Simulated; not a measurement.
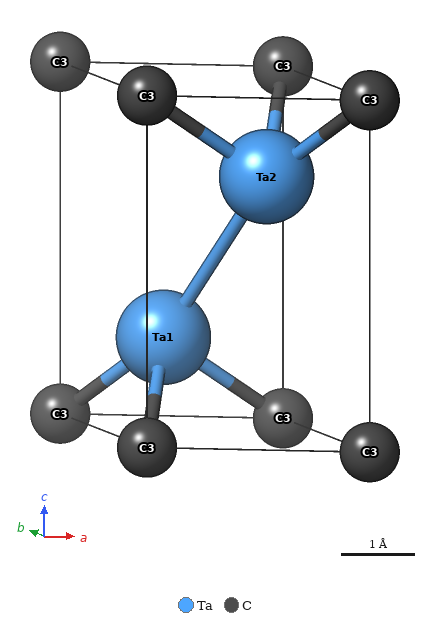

The structure (ball-and-stick view of the cell of the calculation, set on other vectors, seen slightly off an axis; atoms are numbered from 1 in the order of the input). An atom can appear more than once, as a periodic image.

**Single-point calculation, with input and output: Ta$_{2}$C**

System: Ta$_{2}$C (P-3m1, 3 atoms in the cell).
Method: DFT r2SCAN, scalar-relativistic, plane waves, PAW, no spin polarisation.

The structure derives from an entry of the Crystallography Open Database. It belongs to a series of runs on one base structure; here: bulk in the cell of the (0 1 2) plane. Figures and captions count atoms from 1; the log counts them from 0 in places.

## Log
```
Warning: crystal.symmetry: narrowed to the stabiliser of the k-point mesh — unitary ops 12 → 2; excluded 10 operations that carry a point of the 11×5×19 mesh (shift [0, 0, 0]) off the mesh (the run samples exactly the mesh kpoints.mp_grid names, as under crystal.symmetry.detect: false, and its converged state has the mesh's symmetry, not the crystal's; ε∞, the Born charges and the force constants of a linear response (`dielectric:` by the response, `phonons.method: dfpt`) are averaged over those of the crystal's operations that the state keeps within a tolerance, where `mesh_tensors`, `unaveraged_element` or `gamma_mean_max_change_ev_ang2` stands beside them; a row that `dielectric.field_direction` solves alone is averaged likewise, with nothing beside; a Γ-centred mesh of equal divisions is mapped onto itself by every operation and keeps the whole group, as does a half-shifted one under kpoints.further_shifts: images)
Engine: dft, x86_64-unknown-linux-gnu
Pseudopotentials: kind: paw
Pseudopotential: Ta, paw, valence charge 13, recommended cutoff 500 eV (meta_gga), Ta.paw
Pseudopotential: C, paw, valence charge 4, recommended cutoff 500 eV (meta_gga), C.paw
Functional definition: r2SCAN
  parameter k0 = 0.174
  parameter k1 = 0.065
  parameter a1 = 4.9479
  exchange = r2scan_x(k0 = k0, k1 = k1, a1 = a1)
  correlation = r2scan_c
Crystal: 3 atoms, lattice volume = 41.402 Å³
Basis set: ecut = 500 eV, 1087 PW (Γ), exchange–correlation on 96×216×96 points (64 copies of the dense FFT grid, shifted against one another)
Bands: 19, of which v1, the nominal top of the filled ones, is band 15 counted from 1 (14 counted from 0)
Symmetry: 2 space group operations
k-points: 523 of 1045
Non-local potential: Ta, projectors of the file, l = 0: 3, l = 1: 2, l = 2: 2, l = 3: 1
Non-local potential: C, projectors of the file, l = 0: 2, l = 1: 2, l = 2: 1
PAW form: soft (Blöchl's): semilocal exchange-correlation on the pseudo side does not see the compensation charge
PAW frozen core: Ta, regenerated for the run's functional (the file was generated under x = pbe(κ = 0.804, μ = 0.2195149727645171), c = pbe(β = 0.06672455060314922))
PAW frozen core: C, regenerated for the run's functional (the file was generated under x = pbe(κ = 0.804, μ = 0.2195149727645171), c = pbe(β = 0.06672455060314922))
PAW one-centre angular grid: Ta, 590 points (default); XC on 160 Gauss nodes
PAW one-centre angular grid: C, 302 points (default); XC on 239 of its mesh's 2573 points in the sphere
Initial density: superposition of atomic densities (neutral atoms: chi_scale 0, normalization atom), corrected by the library's trained network
Initial wavefunctions: pseudopotential atomic-orbital guess
Functional: x = r2scan, c = r2scan; τ floored in thin density (d = 2e-4 eV/Å³)
SCF iter   1: F=—  HF=-20142.341158 eV  |F-HF|=—  |Δ(HF+E_count)|=         —  Δρ=9.34e-3  dr2=2.54e-2  dr2_τ=1.83e-1  ethr=1.77e-3  ⟨swp⟩=5.5  Hψ=48080  notcnv=0
preconditioner: auto → Kerker (q_TF=auto, 2.586 Å⁻¹)  [metal: Δε(μ)=0.002 eV  Ē_g=7.608 eV  σ=0.100 eV  W_gap=0.01  n_scr=10 (ndim 8)  ℏωp=21.6 eV  f_vac=0.000  D(μ)=0.78/eV (n_scr^D=2)]
SCF iter   2: F=—  HF=-20142.399377 eV  |F-HF|=—  |Δ(HF+E_count)|=   5.82e-2  Δρ=6.45e-3  dr2=1.21e-2  dr2_τ=7.93e-4  ethr=8.46e-5  ⟨swp⟩=2.2  Hψ=20227  notcnv=0  defer=1
SCF iter   3: F=—  HF=-20142.401207 eV  |F-HF|=—  |Δ(HF+E_count)|=   1.83e-3  Δρ=1.65e-3  dr2=1.94e-3  dr2_τ=9.77e-5  ethr=4.03e-5  ⟨swp⟩=2.0  Hψ=13540  notcnv=0  defer=1
SCF iter   4: F=—  HF=-20142.400887 eV  |F-HF|=—  |Δ(HF+E_count)|=   3.19e-4  Δρ=5.56e-4  dr2=1.80e-4  dr2_τ=3.11e-5  ethr=6.45e-6  ⟨swp⟩=2.0  Hψ=13475  notcnv=0  defer=1
SCF iter   5: F=—  HF=-20142.400874 eV  |F-HF|=—  |Δ(HF+E_count)|=   1.33e-5  Δρ=1.68e-4  dr2=2.17e-5  dr2_τ=1.26e-6  ethr=6.01e-7  ⟨swp⟩=2.0  Hψ=13570  notcnv=0  defer=1
SCF iter   6: F=—  HF=-20142.400871 eV  |F-HF|=—  |Δ(HF+E_count)|=   2.83e-6  Δρ=3.16e-5  dr2=1.39e-6  dr2_τ=2.63e-8  ethr=7.24e-8  ⟨swp⟩=2.1  Hψ=12236  notcnv=0  defer=1
SCF iter   7: F=-20142.400871 eV  HF=-20142.400871 eV  |F-HF|=1.07e-8  |Δ(HF+E_count)|=   2.13e-7  Δρ=6.85e-6  dr2=2.95e-8  dr2_τ=1.14e-9  ethr=3.33e-10  ⟨swp⟩=4.5  Hψ=45751  notcnv=0
SCF 1 converged in 7 iterations: F = -20142.400871 eV  dr2 = 2.95e-8
  greatest PAW one-centre occupation: 0.998 electrons in one spin orbital (limit 2), on the Ta atom at site 1 (counted from 0), in its partial waves of l = 0
```

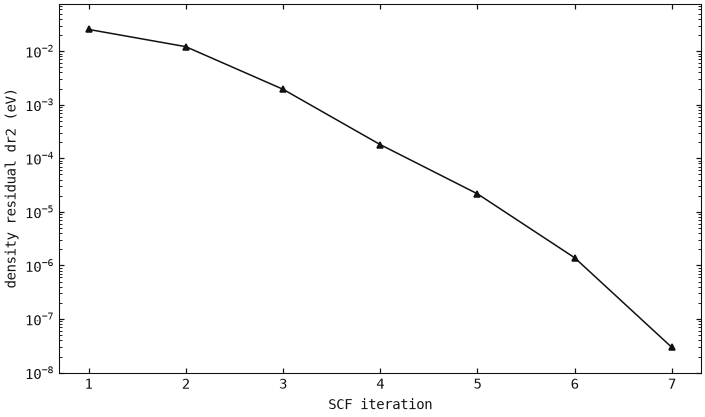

Convergence of the self-consistent field: density residual dr2 against the SCF iteration. The residual falls at every step.

```
SCF converged after 7 iterations
Free energy (F): -20142.400871 eV
Harris-Foulkes:  -20142.400871 eV  (|F-HF|=1.07e-8)
Internal energy: -20142.397027 eV  (E = F + TS)
E sigma→0 (E₀):  -20142.398949 eV
Entropy (-TS):   -0.003844 eV (-1.281 meV/atom)
Fermi energy:    18.501223 eV
--- Per-component energies (eV) ---
  E_band       = -220.220944
  E_kinetic    = 823.311912
  E_local      = -1185.566248  (includes V_loc(G=0)·N_el)
  E_nonlocal   = 54.694809
  E_hartree    = 410.098925
  E_xc         = -457.656627
  E_vxc        = -510.858662  (∫ρ·V_xc dr)
  E_paw        = -16946.577343  (= ΣΔE_a)
  E_vpaw       = -247.501825  (= ΣTr[D̂ρ^β])
  E_aug_tail   = 0.000162  (compensation charges beyond the density's cutoff)
  E_vtau       = 25.501139  (kinetic-family band-sum trace: ∫τ·v_τ [+ j·A + Jᵃ·Aᵃ] dr)
  E_ewald      = -2839.165283
  E_core_change = -1.537334  (= ΣΔE_core)
  E_smearing   = -0.003844  (= −TS)
  E_closure    = 0.000000  (closes the sum)
  Σ components = -20142.400871   (vs F -20142.400871, Δ=0.00e0)
--- Forces (eV/Å), atoms counted from 1 ---
  atom   1  Ta     0.00020682    -0.01652294     0.00309009
  atom   2  Ta    -0.00020682     0.01652294    -0.00309009
  atom   3  C      0.00000000     0.00000000     0.00000000
  max |Σ_I F_I| component: 0.00e0 eV/Å
--- Stress (GPa, compression-positive) ---
       -0.179686       0.043627       0.016915
        0.043627       0.060069      -0.076154
        0.016915      -0.076154       0.099780
  P = ⅓ Tr σ = -0.0066 GPa (-0.066 kbar)
--- Band table (eV; the first three rows and the last of 523) ---
  k-point 0: bands = ["-51.3288", "-51.2551", "-17.6690", "-16.9616", "-16.9603", "-16.8475", "-16.8462", "-16.7593", "4.6173", "11.3188", "14.6652", "14.6655", "14.9896", "18.5211", "19.0227", "19.0235", "19.6767", "19.6771", "20.9409"]
  k-point 1: bands = ["-51.3254", "-51.2564", "-17.6385", "-16.9756", "-16.9633", "-16.8672", "-16.8532", "-16.7858", "4.7156", "11.3012", "14.2584", "14.6804", "15.3222", "18.3198", "18.7733", "18.9966", "19.4927", "19.8334", "21.0220"]
  k-point 2: bands = ["-51.3156", "-51.2601", "-17.5572", "-17.0168", "-16.9675", "-16.9470", "-16.8712", "-16.8359", "4.9680", "11.2917", "13.8503", "14.7079", "15.5831", "17.6904", "18.4073", "18.7999", "19.6364", "20.2813", "21.2718"]
  k-point 522: bands = ["-51.2618", "-51.2442", "-17.6318", "-17.4916", "-17.1714", "-17.1140", "-16.9849", "-16.9373", "6.3035", "11.5156", "13.6883", "14.3331", "15.2236", "16.5189", "17.7339", "20.2861", "21.4686", "22.7806", "23.4882"]
```

This output came from the following input.

## Input file
```yaml
crystal:
  lattice:
    - [3.1101644564, 0.0, 0.0]
    - [0.0, 7.3106557651, 0.0]
    - [1.5550822282, -1.9847309031, 1.8209023729]
  atoms:
    - { symbol: Ta, position: [0.4131030874, 0.2535635792, 0.1737938251] }
    - { symbol: Ta, position: [0.5868969126, 0.7464364208, 0.8262061749] }
    - { symbol: C, position: [0.0, 0.0, 0.0] }
basis:
  ecutwfc: 500
kpoints:
  mp_grid: { grid: [11, 5, 19] }
hamiltonian:
  xc: r2scan
scf:
  occupations: { method: gaussian, width: 0.1 }
output:
  forces: true
  stress: true
  eigenvalues: true
```

Command:
```bash
dft run input.yaml --threads 4 --pin off --max-ram 10240MiB --backend cpu --events-out ev --progress --plain --runs-dir out
```

## Summary

- outcome: converged
- space group (tolerance 0.01 Å): P-3m1 (164)
- electrons treated: 30
- free energy: −20142.4009 eV
- Fermi energy: 18.501 eV
- gap on the k-point mesh: none (metallic)
- pressure: −0.01 GPa
- largest force (length of the vector): 0.017 eV/Å
- hardware: 4 threads of Intel Xeon @ 2.50GHz (Skylake/Cascade Lake), 189 GiB of memory available, shared host
- wall time: 27 s (CPU time 96 s)
- peak memory: 0.84 GiB

## Notes

The program warns: the k-point mesh lowers the symmetry that the run can use. Spin–orbit coupling is left out, which matters for Ta.
